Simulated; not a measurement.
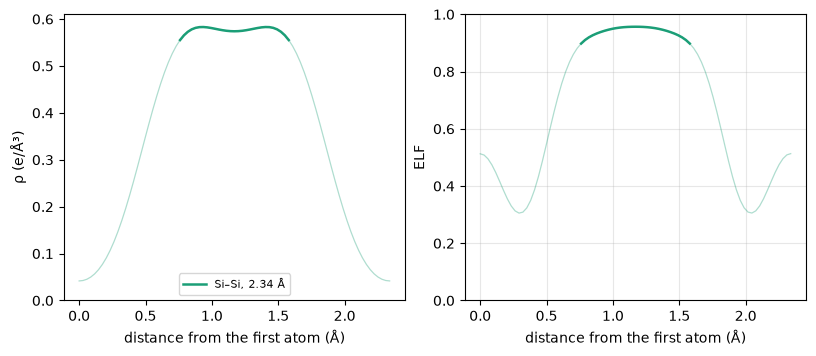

The picture shows: Si. Valence pseudo-density and ELF along straight lines between neighbouring atoms. Thin, pale parts lie inside the atomic spheres.

Space group Fd-3m; a structure from a database of computed crystals, not necessarily the ambient phase.

Method: DFT LDA, scalar-relativistic, plane waves, PAW.

In a PAW calculation such maps are meaningful between the atoms, not at the nuclei.

**What can be read from the curves?**

Si–Si (2.34 Å): ρ at the midpoint is about 0.57 e/Å³; the ELF peaks at about 0.95 between the atoms (a shared electron pair).

Timing: the LDA cell relaxation behind this took 3.4 s (wall time) on 8 threads of Intel Xeon at 2.5 GHz (Skylake/Cascade Lake). Shared host; development build.
